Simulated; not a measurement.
# Run report: Ga12P11H32 (charge −1), geometry relaxation (part 1 of 2)

Ga12P11H32 (Ga12P11 zinc blende off sphere), charge −1, computed with RKS PBE-D4/def2-SVP.

Figures and captions count atoms from 1; the log counts them from 0 in places.

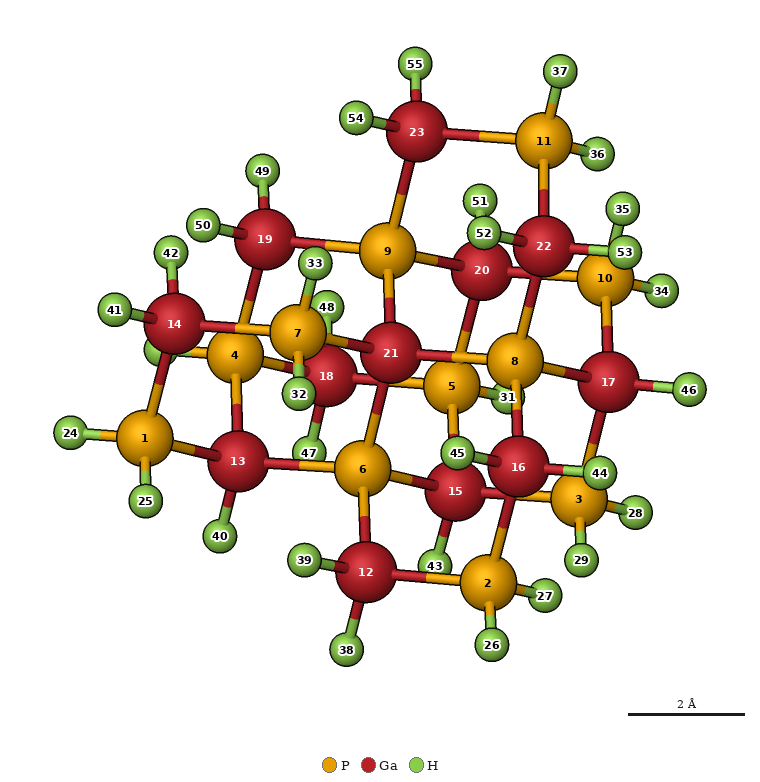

**Figure 1.** The structure as given in the input (ball-and-stick view, seen at a tilt; atoms are numbered from 1 in the order of the input). Sticks mark near contacts. Bond lengths as drawn: Ga–H 1.51 to 1.58 Å, Ga–P 2.31 to 2.40 Å and H–P 1.36 to 1.44 Å.

Key numbers

```tsv
quantity	value
outcome	converged
total energy	−730999.4046 eV
mean-field energy	−730994.4378 eV
dispersion energy	−4.9668 eV
HOMO	−3.27 eV
LUMO	0.51 eV
largest force (length of the vector) at the end	0.015 eV/Å
hardware	11 CPU threads and a GPU, shared host
wall time	83 s (CPU time 6.5 min)
peak memory	1.5 GiB
```

Input
```yaml
crystal:
  periodic: [false, false, false]
  atoms:
    - {symbol: P, position_ang: [-4.351900, 1.740500, -0.589600]}
    - {symbol: P, position_ang: [-1.651600, -3.708200, 2.137200]}
    - {symbol: P, position_ang: [1.084900, -3.713100, -0.589100]}
    - {symbol: P, position_ang: [-1.627600, 1.728600, -3.311300]}
    - {symbol: P, position_ang: [1.081900, -0.999200, -3.326800]}
    - {symbol: P, position_ang: [-1.623100, -0.996200, -0.598900]}
    - {symbol: P, position_ang: [-1.643800, 1.724400, 2.130600]}
    - {symbol: P, position_ang: [1.088800, -0.977400, 2.145600]}
    - {symbol: P, position_ang: [1.052300, 1.699900, -0.597200]}
    - {symbol: P, position_ang: [3.811600, -0.993600, -0.591300]}
    - {symbol: P, position_ang: [3.849700, 1.711500, 2.124800]}
    - {symbol: Ga, position_ang: [-2.963900, -2.349600, 0.777900]}
    - {symbol: Ga, position_ang: [-3.002300, 0.341000, -1.954500]}
    - {symbol: Ga, position_ang: [-2.992900, 3.072300, 0.757700]}
    - {symbol: Ga, position_ang: [-0.270600, -2.373500, -1.958500]}
    - {symbol: Ga, position_ang: [-0.268100, -2.358800, 3.485400]}
    - {symbol: Ga, position_ang: [2.464300, -2.345900, 0.772800]}
    - {symbol: Ga, position_ang: [-0.281800, 0.376700, -4.689600]}
    - {symbol: Ga, position_ang: [-0.256400, 3.074600, -1.943300]}
    - {symbol: Ga, position_ang: [2.455100, 0.347000, -1.961800]}
    - {symbol: Ga, position_ang: [-0.268700, 0.369800, 0.753200]}
    - {symbol: Ga, position_ang: [2.438800, 0.368700, 3.486000]}
    - {symbol: Ga, position_ang: [2.459000, 3.102100, 0.743200]}
    - {symbol: H, position_ang: [-5.161500, 2.554900, -1.407300]}
    - {symbol: H, position_ang: [-5.177500, 0.931200, 0.217500]}
    - {symbol: H, position_ang: [-2.426900, -4.535300, 2.916500]}
    - {symbol: H, position_ang: [-0.825400, -4.536800, 1.333800]}
    - {symbol: H, position_ang: [1.904100, -4.554500, -1.420800]}
    - {symbol: H, position_ang: [0.297900, -4.519900, 0.204100]}
    - {symbol: H, position_ang: [-2.440400, 2.543200, -4.120800]}
    - {symbol: H, position_ang: [1.914400, -1.801200, -4.129300]}
    - {symbol: H, position_ang: [-2.444200, 0.935800, 2.905000]}
    - {symbol: H, position_ang: [-0.825900, 2.537000, 2.917400]}
    - {symbol: H, position_ang: [4.631200, -1.814800, -1.389900]}
    - {symbol: H, position_ang: [4.624300, -0.178500, 0.232000]}
    - {symbol: H, position_ang: [4.632000, 0.906800, 1.299400]}
    - {symbol: H, position_ang: [4.652500, 2.534800, 2.928400]}
    - {symbol: H, position_ang: [-3.881500, -3.251300, -0.108400]}
    - {symbol: H, position_ang: [-3.883200, -1.470000, 1.646400]}
    - {symbol: H, position_ang: [-3.876600, -0.538900, -2.836200]}
    - {symbol: H, position_ang: [-3.860800, 3.957000, 1.620100]}
    - {symbol: H, position_ang: [-2.096200, 4.018100, -0.136200]}
    - {symbol: H, position_ang: [-1.177400, -3.239600, -2.858800]}
    - {symbol: H, position_ang: [0.612000, -3.253600, 4.390100]}
    - {symbol: H, position_ang: [-1.164800, -1.466000, 4.379400]}
    - {symbol: H, position_ang: [3.331900, -3.253200, 1.642800]}
    - {symbol: H, position_ang: [-1.158600, -0.540300, -5.587600]}
    - {symbol: H, position_ang: [0.641400, 1.254000, -5.572000]}
    - {symbol: H, position_ang: [0.627200, 3.973500, -2.849600]}
    - {symbol: H, position_ang: [-1.152300, 3.984100, -1.085300]}
    - {symbol: H, position_ang: [3.357100, 1.246000, -2.862000]}
    - {symbol: H, position_ang: [1.552800, 1.249000, 4.406500]}
    - {symbol: H, position_ang: [3.326900, -0.521000, 4.350000]}
    - {symbol: H, position_ang: [1.566300, 3.993300, 1.653500]}
    - {symbol: H, position_ang: [3.335100, 3.983300, -0.110700]}
basis:
  gaussian: {orbitals: def2-SVP, fitting: {mean_field: def2-universal-jkfit}}
total_charge: -1
hamiltonian: {xc: pbe, dispersion: d4}
scf: {lower_state_search: "off"}
output: {orbitals: {seedname: orbitals}}
relax: {f_tol: 0.03, max_steps: 70}
```

Run as:
```bash
dft run in.yaml --threads 11 --pin off --events-out ev --progress --plain --max-ram 166912MiB --backend cuda --devices 0, --max-vram 75GiB
```

The program's output
```
Functional definition: PBE
  name "PBE"
  cite "Perdew, Burke & Ernzerhof, Phys. Rev. Lett. 77, 3865 (1996) doi:10.1103/PhysRevLett.77.3865"
  parent pbe
  parameter kappa = 0.804
  parameter beta = 0.06672455060314922
  exchange = pbe_x(kappa = kappa, mu = beta*pi^2/3)
  correlation = pbe_c(beta = beta)
these checks for a lower state are left out or cut short: stability, starts, cluster_reference, orbital_swaps, neighbouring_geometries, increment
5176 factors; integrals over basis functions are off by at most 3.2e-1 eV
mean field evaluation 1: about -730970.3829 eV, gradient 1.2e2 eV
mean field evaluation 2: about -730894.8584 eV, gradient 2.0e2 eV
mean field evaluation 4: about -730990.3277 eV, gradient 1.1e1 eV
mean field evaluation 8: about -730990.7981 eV, gradient 1.1e0 eV
mean field evaluation 16: about -730990.8070 eV, gradient 2.0e-3 eV
mean field -730990.80699998 eV, -26863.4166738842 hartree, gradient 8.3e-6 eV, S^2 0.000000; 0 other end points of the search recorded, 0 dependent functions left out
the calculation of the forces begins
reference -730990.80710848 eV, -26863.4166778716 hartree; 285, 285 occupied and 457, 457 virtual orbitals, 5176 factors
relax step   1: F+E_penalty+E_count = -730995.90895397 eV  Δ(F+E_penalty+E_count) = +0.000e0 eV  max|allowed force component| = 1.992e0 eV/Å  Δτ_max = 0.0000 Å  (21 SCF iters, accepted)
these checks for a lower state are left out or cut short: stability, starts, cluster_reference, orbital_swaps, neighbouring_geometries, increment
5176 factors; integrals over basis functions are off by at most 3.3e-1 eV
mean field -730993.13709807 eV, -26863.5023034098 hartree, gradient 6.0e-6 eV, S^2 0.000000; 0 other end points of the search recorded, 0 dependent functions left out
[... from here on the field's lines of each further geometry are left out, up to the last ...]
relax step   2: F+E_penalty+E_count = -730998.20045926 eV  Δ(F+E_penalty+E_count) = -2.292e0 eV  max|allowed force component| = 6.806e-1 eV/Å  Δτ_max = 0.1947 Å  (21 SCF iters, accepted)
relax step   3: F+E_penalty+E_count = -730998.92728759 eV  Δ(F+E_penalty+E_count) = -7.268e-1 eV  max|allowed force component| = 2.364e-1 eV/Å  Δτ_max = 0.1947 Å  (19 SCF iters, accepted)
relax step   4: F+E_penalty+E_count = -730999.14117308 eV  Δ(F+E_penalty+E_count) = -2.139e-1 eV  max|allowed force component| = 1.393e-1 eV/Å  Δτ_max = 0.1949 Å  (20 SCF iters, accepted)
relax step   5: F+E_penalty+E_count = -730999.23883869 eV  Δ(F+E_penalty+E_count) = -9.767e-2 eV  max|allowed force component| = 1.578e-1 eV/Å  Δτ_max = 0.1954 Å  (20 SCF iters, accepted)
relax step   6: F+E_penalty+E_count = -730999.29161554 eV  Δ(F+E_penalty+E_count) = -5.278e-2 eV  max|allowed force component| = 1.183e-1 eV/Å  Δτ_max = 0.2000 Å  (20 SCF iters, accepted)
relax step   7: F+E_penalty+E_count = -730999.31967153 eV  Δ(F+E_penalty+E_count) = -2.806e-2 eV  max|allowed force component| = 2.054e-1 eV/Å  Δτ_max = 0.1932 Å  (20 SCF iters, accepted)
relax step   8: F+E_penalty+E_count = -730999.32988207 eV  Δ(F+E_penalty+E_count) = -1.021e-2 eV  max|allowed force component| = 1.185e-1 eV/Å  Δτ_max = 0.1103 Å  (19 SCF iters, accepted)
relax step   9: F+E_penalty+E_count = -730999.33772417 eV  Δ(F+E_penalty+E_count) = -7.842e-3 eV  max|allowed force component| = 6.529e-2 eV/Å  Δτ_max = 0.1197 Å  (20 SCF iters, accepted)
relax step  10: F+E_penalty+E_count = -730999.34538855 eV  Δ(F+E_penalty+E_count) = -7.664e-3 eV  max|allowed force component| = 1.086e-1 eV/Å  Δτ_max = 0.1171 Å  (19 SCF iters, accepted)
relax step  11: F+E_penalty+E_count = -730999.35143174 eV  Δ(F+E_penalty+E_count) = -6.043e-3 eV  max|allowed force component| = 1.830e-1 eV/Å  Δτ_max = 0.1474 Å  (19 SCF iters, accepted)
relax step  12: F+E_penalty+E_count = -730999.35609502 eV  Δ(F+E_penalty+E_count) = -4.663e-3 eV  max|allowed force component| = 2.544e-1 eV/Å  Δτ_max = 0.0819 Å  (20 SCF iters, accepted)
relax step  13: F+E_penalty+E_count = -730999.36266072 eV  Δ(F+E_penalty+E_count) = -6.566e-3 eV  max|allowed force component| = 2.708e-1 eV/Å  Δτ_max = 0.0801 Å  (20 SCF iters, accepted)
relax step  14: F+E_penalty+E_count = -730999.36806723 eV  Δ(F+E_penalty+E_count) = -5.407e-3 eV  max|allowed force component| = 2.928e-1 eV/Å  Δτ_max = 0.1057 Å  (19 SCF iters, accepted)
relax step  15: F+E_penalty+E_count = -730999.37302714 eV  Δ(F+E_penalty+E_count) = -4.960e-3 eV  max|allowed force component| = 2.774e-1 eV/Å  Δτ_max = 0.1054 Å  (19 SCF iters, accepted)
relax step  16: F+E_penalty+E_count = -730999.37806874 eV  Δ(F+E_penalty+E_count) = -5.042e-3 eV  max|allowed force component| = 2.909e-1 eV/Å  Δτ_max = 0.1279 Å  (19 SCF iters, accepted)
relax step  17: F+E_penalty+E_count = -730999.38207341 eV  Δ(F+E_penalty+E_count) = -4.005e-3 eV  max|allowed force component| = 3.429e-1 eV/Å  Δτ_max = 0.1128 Å  (19 SCF iters, accepted)
relax step  18: F+E_penalty+E_count = -730999.38625961 eV  Δ(F+E_penalty+E_count) = -4.186e-3 eV  max|allowed force component| = 2.448e-1 eV/Å  Δτ_max = 0.0593 Å  (21 SCF iters, accepted)
relax step  19: F+E_penalty+E_count = -730999.39117228 eV  Δ(F+E_penalty+E_count) = -4.913e-3 eV  max|allowed force component| = 7.371e-2 eV/Å  Δτ_max = 0.0695 Å  (20 SCF iters, accepted)
relax step  20: F+E_penalty+E_count = -730999.39430283 eV  Δ(F+E_penalty+E_count) = -3.131e-3 eV  max|allowed force component| = 6.278e-2 eV/Å  Δτ_max = 0.0747 Å  (20 SCF iters, accepted)
relax step  21: F+E_penalty+E_count = -730999.39635311 eV  Δ(F+E_penalty+E_count) = -2.050e-3 eV  max|allowed force component| = 7.041e-2 eV/Å  Δτ_max = 0.0856 Å  (20 SCF iters, accepted)
relax step  22: F+E_penalty+E_count = -730999.39797430 eV  Δ(F+E_penalty+E_count) = -1.621e-3 eV  max|allowed force component| = 9.296e-2 eV/Å  Δτ_max = 0.0897 Å  (20 SCF iters, accepted)
relax step  23: F+E_penalty+E_count = -730999.39913203 eV  Δ(F+E_penalty+E_count) = -1.158e-3 eV  max|allowed force component| = 7.898e-2 eV/Å  Δτ_max = 0.0343 Å  (21 SCF iters, accepted)
relax step  24: F+E_penalty+E_count = -730999.40080155 eV  Δ(F+E_penalty+E_count) = -1.670e-3 eV  max|allowed force component| = 5.691e-2 eV/Å  Δτ_max = 0.0689 Å  (20 SCF iters, accepted)
relax step  25: F+E_penalty+E_count = -730999.40168943 eV  Δ(F+E_penalty+E_count) = -8.879e-4 eV  max|allowed force component| = 4.928e-2 eV/Å  Δτ_max = 0.0646 Å  (20 SCF iters, accepted)
relax step  26: F+E_penalty+E_count = -730999.40260421 eV  Δ(F+E_penalty+E_count) = -9.148e-4 eV  max|allowed force component| = 6.179e-2 eV/Å  Δτ_max = 0.0694 Å  (20 SCF iters, accepted)
relax step  27: F+E_penalty+E_count = -730999.40257770 eV  Δ(F+E_penalty+E_count) = +2.651e-5 eV  max|allowed force component| = 1.051e-1 eV/Å  Δτ_max = 0.0692 Å  (21 SCF iters, rejected (line search))
relax step  28: F+E_penalty+E_count = -730999.40386605 eV  Δ(F+E_penalty+E_count) = -1.262e-3 eV  max|allowed force component| = 4.908e-2 eV/Å  Δτ_max = 0.0334 Å  (21 SCF iters, accepted)
relax step  29: F+E_penalty+E_count = -730999.40409942 eV  Δ(F+E_penalty+E_count) = -2.334e-4 eV  max|allowed force component| = 4.119e-2 eV/Å  Δτ_max = 0.0193 Å  (21 SCF iters, accepted)
the calculation of the forces begins
reference -730994.43828722 eV, -26863.5501212290 hartree; 285, 285 occupied and 457, 457 virtual orbitals, 5176 factors
relax step  30: F+E_penalty+E_count = -730999.40424419 eV  Δ(F+E_penalty+E_count) = -1.448e-4 eV  max|allowed force component| = 3.297e-2 eV/Å  Δτ_max = 0.0146 Å  (15 SCF iters, accepted)
these checks for a lower state are left out or cut short: stability, starts, cluster_reference, orbital_swaps, neighbouring_geometries, increment
5176 factors; integrals over basis functions are off by at most 3.5e-1 eV
mean field -730994.43771239 eV, -26863.5501001043 hartree, gradient 1.7e-6 eV, S^2 0.000000; 0 other end points of the search recorded, 0 dependent functions left out
the calculation of the forces begins
reference -730994.43782013 eV, -26863.5501040637 hartree; 285, 285 occupied and 457, 457 virtual orbitals, 5176 factors
relax step  31: F+E_penalty+E_count = -730999.40446977 eV  Δ(F+E_penalty+E_count) = -2.256e-4 eV  max|allowed force component| = 1.228e-2 eV/Å  Δτ_max = 0.0339 Å  (21 SCF iters, accepted)
```

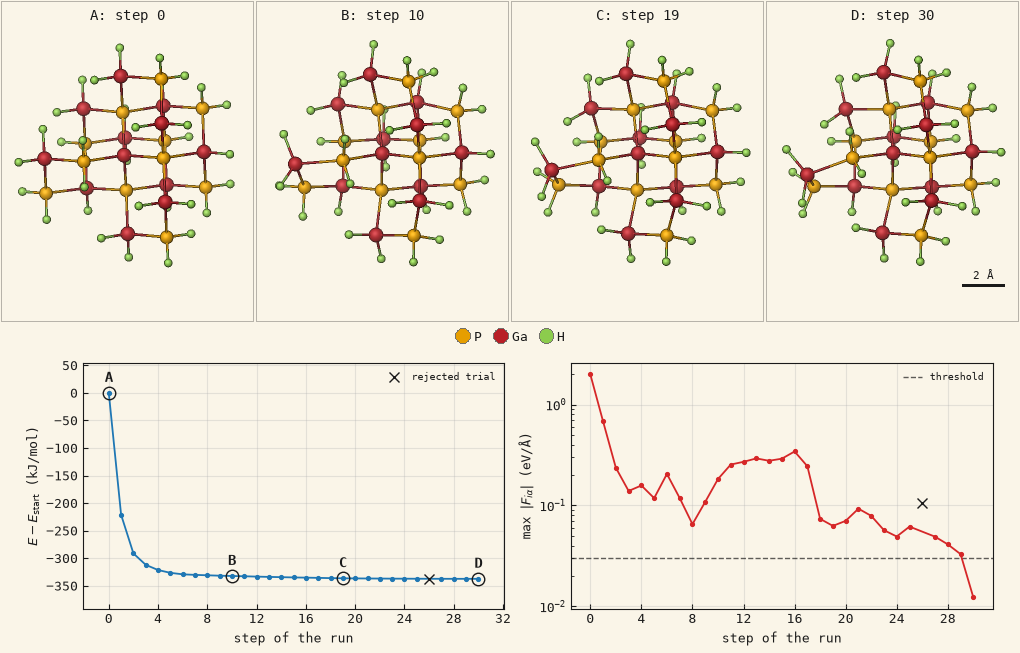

**Figure 2.** Frames of the relaxation (ball-and-stick view, seen at a tilt) above the curves, on which the letters mark them (the first geometry is step 0 here and step 1 in the log).

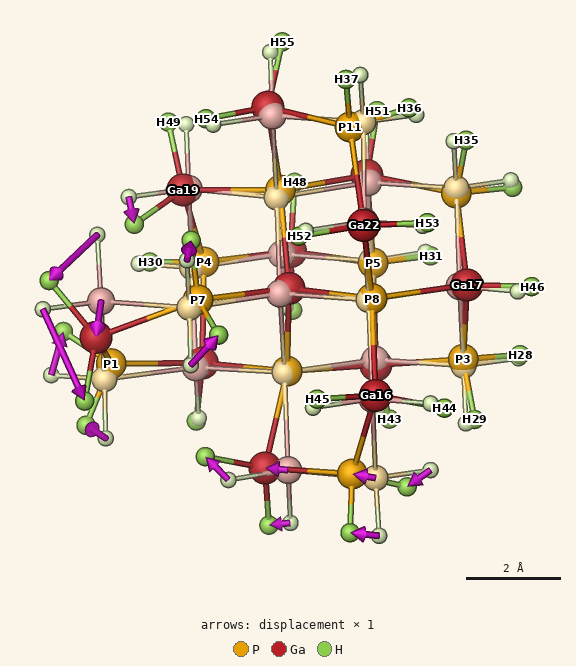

**Figure 3.** Start (faint) and end (solid) with the displacements as pink arrows, at true length (ball-and-stick view, seen at a tilt). The two geometries are laid on each other by the best rigid fit. H41 moves most after the best rigid fit: 2.23 Å. By element the largest moves are H 2.23 Å, Ga 1.00 Å, P 0.52 Å. Among the contacts that change: P1–Ga14 2.331 → 2.430 Å, P10–Ga20 2.349 → 2.445 Å, P2–Ga12 2.327 → 2.424 Å, P3–Ga15 2.347 → 2.438 Å. Among the angles that change: Ga13–P1–Ga14 109.7° → 133.2°, Ga14–P7–Ga21 108.7° → 127.6°, H41–Ga14–H42 107.4° → 123.3°. After 30 geometry steps the energy has fallen by 337.3 kJ/mol. Largest force component: 2 eV/Å at the start, 0.012 eV/Å at the end. The line search rejected the trial step at point 26 (counted from 0) and went back. (Atoms are counted from 1 in the order of the input.)

Hardware used: one NVIDIA H100 GPU, with 11 threads of AMD EPYC 7R13. The machine was shared, and the program was a development build.
